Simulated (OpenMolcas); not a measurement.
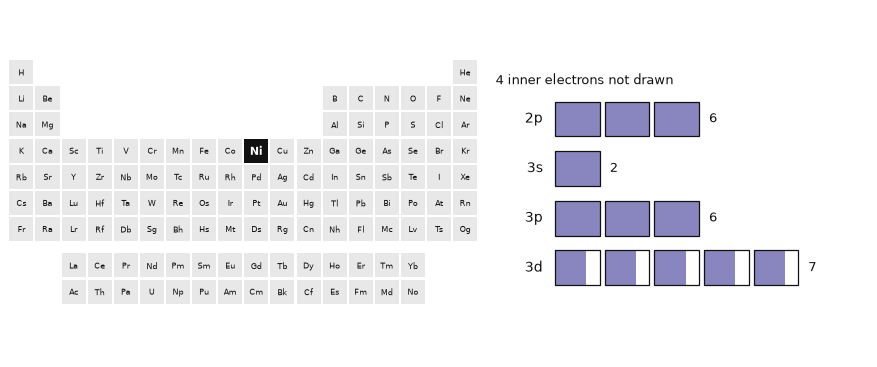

Left, the place of nickel in the periodic table; right, the outer shells of the leading configuration of the lowest level: a box for each of the 2l + 1 orbitals, shaded by the share of the shell that is filled, with the electron count at the right.

Multiconfigurational calculation for Ni³⁺

System: Ni³⁺, among 4 point charges of −2 e at 2.08 Å, tetrahedron (Td), whose field is part of the energies.
Method: state-averaged SS-CASPT2, IPEA shift 0.25, imaginary shift 0.1 hartree, closed shells 3s 3p correlated, active space 7 electrons in the shell 3d, basis ANO-RCC-VTZP, DKH2 scalar Hamiltonian, spin-orbit coupling by RASSI with atomic mean-field integrals (OpenMolcas).

## Key numbers

- outcome: converged; degenerate states are split by up to 424 cm⁻¹
- energy of the lowest spin-free term: −1523.65422 hartree
- energy of the lowest spin-orbit level: −1523.65869 hartree
- CASPT2 correlation energy: −0.5293 hartree
- largest spread among components of a term: 424.0 cm⁻¹
- lowest reference weight: 0.944
- hardware: 1 thread of Intel Xeon (Granite Rapids), 128 GiB of memory available, shared host
- wall time: 8 s
- peak memory: 0.37 GiB

## Remarks

The components of ⁴T2, which symmetry makes degenerate, are split by 424 cm⁻¹ in CASPT2, and those of 5 more by over 50 cm⁻¹. This is an artefact; the levels of such states rest on averages and are uncertain by about as much. Caveats: point charges lack covalency, field too small at true ligand charges.

## Input file
```
&GATEWAY
Coord
1

Ni 0.0 0.0 0.0
Basis=ANO-RCC-VTZP
Group=NoSym
NoMove
AngMom=0.0 0.0 0.0
AMFI
XField
4 Angstrom 0
1.200889 1.200889 1.200889 -2.000000
1.200889 -1.200889 -1.200889 -2.000000
-1.200889 1.200889 -1.200889 -2.000000
-1.200889 -1.200889 1.200889 -2.000000
&SEWARD
&RASSCF
FileOrb=start.orb
Symmetry=1
Spin=4
nActEl=7 0 0
Inactive=9
Ras2=5
CIRoot=10 10 1
SDav=10
CIMx=300
Iter=120 100
PrWF=0.3
OrbListing=Nothing
MaxOrb=0
>>> COPY $Project.JobIph JOB001
&RASSCF
FileOrb=start.orb
Symmetry=1
Spin=2
nActEl=7 0 0
Inactive=9
Ras2=5
CIRoot=40 40 1
SDav=40
CIMx=300
Iter=120 100
PrWF=0.3
OrbListing=Nothing
MaxOrb=0
>>> COPY $Project.JobIph JOB002
&RASSI
NrOfJobIphs=2 10 40
1 2 3 4 5 6 7 8 9 10
1 2 3 4 5 6 7 8 9 10 11 12 13 14 15 16 17 18 19 20 21 22 23 24 25 26 27
28 29 30 31 32 33 34 35 36 37 38 39 40
IphNames
JOB001
JOB002
EJob
SpinOrbit
DIPRint=1.0
SOCoupling=1000.0
Subsets=2
Property=9
'ANGMOM' 1 'ANGMOM' 2 'ANGMOM' 3 'MLTPL  1' 1 'MLTPL  1' 2 'MLTPL  1' 3
'AMFI' 1 'AMFI' 2 'AMFI' 3
SOProperty=3
'ANGMOM' 1 'ANGMOM' 2 'ANGMOM' 3
>>> COPY JOB001 $Project.JobIph
&CASPT2
Multistate=10 1 2 3 4 5 6 7 8 9 10
NoMult
Frozen=5
IPEA=0.25
Imaginary=0.1
MaxIter=60
WThr=0.0 0.3 0.05
PrWF=0.5
NoMix
>>> COPY JOB002 $Project.JobIph
&CASPT2
Multistate=40 1 2 3 4 5 6 7 8 9 10 11 12 13 14 15 16 17 18 19 20 21 22
23 24 25 26 27 28 29 30 31 32 33 34 35 36 37 38 39 40
NoMult
Frozen=5
IPEA=0.25
Imaginary=0.1
MaxIter=60
WThr=0.0 0.3 0.05
PrWF=0.5
NoMix
```

The file start.orb holds starting orbitals from an earlier step. A driver script formed the levels outside the program, from RASSI's spin-orbit matrix and the CASPT2 energies (for multi-state variants, the effective Hamiltonian), averaged over the components of each term or state. The log and the time are those of the CASPT2 step.

Launched with:
```bash
OMP_NUM_THREADS=1 MOLCAS_MEM=1689 MOLCAS_PROJECT=a pymolcas a.inp > a.log  # once for each step of the input, in one work folder
```

## Output (extracts)
```
--- CASPT2 ---
Orbital specifications:
      -----------------------

      Symmetry species                           1
                                                 a
      Frozen orbitals                            5
      Inactive orbitals                          4
      Active orbitals                            5
      Secondary orbitals                        45
      Deleted orbitals                           0
      Number of basis functions                 59
Type of calculation                        SS-CASPT2
      Fock operator                              state-specific
      IPEA shift                                 0.25
      Real shift                                 0.00
      Imaginary shift                            0.10
      The input orbitals will be transformed to quasi-canonical
Reference energy:       -1523.1248872150
      E2 (Non-variational):      -0.5292714187
      Shift correction:          -0.0000658632
      E2 (Variational):          -0.5293372819
      Total energy:           -1523.6542244970
      Residual norm:              0.0000004332
      Reference weight:           0.95202
      Contributions to the CASPT2 correlation energy
      Active & Virtual Only:         -0.1852203585
      One Inactive Excited:          -0.2537867212
      Two Inactive Excited:          -0.0902643390
Reference energy:       -1523.1213587428
      E2 (Non-variational):      -0.5321981921
      Shift correction:          -0.0000684563
      E2 (Variational):          -0.5322666484
      Total energy:           -1523.6536253911
      Residual norm:              0.0000003324
      Reference weight:           0.95122
      Contributions to the CASPT2 correlation energy
      Active & Virtual Only:         -0.1869398030
      One Inactive Excited:          -0.2546693104
      Two Inactive Excited:          -0.0905890787
::    CASPT2 Root  1     Total energy:  -1523.65422450
::    CASPT2 Root  2     Total energy:  -1523.65362539
::    CASPT2 Root  3     Total energy:  -1523.65432329
::    CASPT2 Root  4     Total energy:  -1523.65239163
::    CASPT2 Root  5     Total energy:  -1523.64864700
::    CASPT2 Root  6     Total energy:  -1523.64777875
::    CASPT2 Root  7     Total energy:  -1523.64861345
::    CASPT2 Root  8     Total energy:  -1523.57156561
::    CASPT2 Root  9     Total energy:  -1523.57152784
::    CASPT2 Root 10     Total energy:  -1523.57156788
--- CASPT2 ---
Orbital specifications:
      -----------------------

      Symmetry species                           1
                                                 a
      Frozen orbitals                            5
      Inactive orbitals                          4
      Active orbitals                            5
      Secondary orbitals                        45
      Deleted orbitals                           0
      Number of basis functions                 59
Type of calculation                        SS-CASPT2
      Fock operator                              state-specific
      IPEA shift                                 0.25
      Real shift                                 0.00
      Imaginary shift                            0.10
      The input orbitals will be transformed to quasi-canonical
Reference energy:       -1523.0221245780
      E2 (Non-variational):      -0.5436500695
      Shift correction:          -0.0000684421
      E2 (Variational):          -0.5437185116
      Total energy:           -1523.5658430896
      Residual norm:              0.0000001455
      Reference weight:           0.94978
      Contributions to the CASPT2 correlation energy
      Active & Virtual Only:         -0.1922302100
      One Inactive Excited:          -0.2591735043
      Two Inactive Excited:          -0.0922463553
Reference energy:       -1523.0221204260
      E2 (Non-variational):      -0.5430523514
      Shift correction:          -0.0000683910
      E2 (Variational):          -0.5431207424
      Total energy:           -1523.5652411684
      Residual norm:              0.0000001477
      Reference weight:           0.94989
      Contributions to the CASPT2 correlation energy
      Active & Virtual Only:         -0.1922051686
      One Inactive Excited:          -0.2586197071
      Two Inactive Excited:          -0.0922274756
::    CASPT2 Root  1     Total energy:  -1523.56584309
::    CASPT2 Root  2     Total energy:  -1523.56524117
::    CASPT2 Root  3     Total energy:  -1523.56547325
::    CASPT2 Root  4     Total energy:  -1523.56518241
::    CASPT2 Root  5     Total energy:  -1523.56512257
::    CASPT2 Root  6     Total energy:  -1523.56513905
::    CASPT2 Root  7     Total energy:  -1523.56433497
::    CASPT2 Root  8     Total energy:  -1523.56438210
::    CASPT2 Root  9     Total energy:  -1523.56433266
::    CASPT2 Root 10     Total energy:  -1523.53928194
::    CASPT2 Root 11     Total energy:  -1523.53931150
::    CASPT2 Root 12     Total energy:  -1523.53926268
::    CASPT2 Root 13     Total energy:  -1523.53364132
::    CASPT2 Root 14     Total energy:  -1523.53365537
::    CASPT2 Root 15     Total energy:  -1523.53333639
::    CASPT2 Root 16     Total energy:  -1523.53158345
::    CASPT2 Root 17     Total energy:  -1523.53173636
::    CASPT2 Root 18     Total energy:  -1523.53537195
::    CASPT2 Root 19     Total energy:  -1523.53519811
::    CASPT2 Root 20     Total energy:  -1523.53536508
::    CASPT2 Root 21     Total energy:  -1523.53585197
::    CASPT2 Root 22     Total energy:  -1523.53588141
::    CASPT2 Root 23     Total energy:  -1523.53695110
::    CASPT2 Root 24     Total energy:  -1523.53127129
::    CASPT2 Root 25     Total energy:  -1523.53092481
::    CASPT2 Root 26     Total energy:  -1523.53080765
::    CASPT2 Root 27     Total energy:  -1523.52947456
::    CASPT2 Root 28     Total energy:  -1523.52964344
::    CASPT2 Root 29     Total energy:  -1523.45706535
::    CASPT2 Root 30     Total energy:  -1523.45611148
```

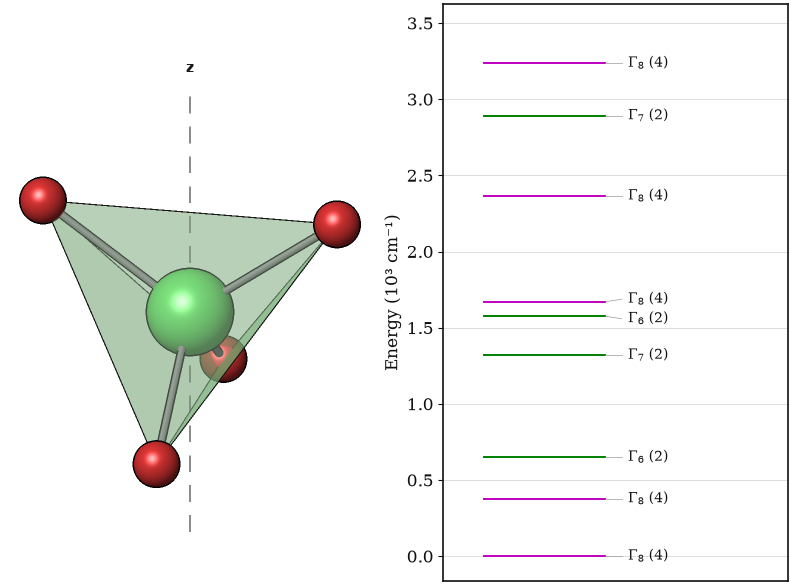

Ni³⁺ (3d⁷) among 4 point charges of −2 e at 2.08 Å, arranged as: tetrahedron (Td), with its levels. Labels give the representation in O, Td, D4 or D3 as the site allows (double group for half-integer spin) where it could be assigned and, in brackets, the degeneracy; spin-free states, where drawn, share the zero of the spin-orbit levels. The ground level is Γ₈, 4-fold degenerate, 100 % from states of spin multiplicity 4. The next level lies at 377 cm⁻¹ (Γ₈).
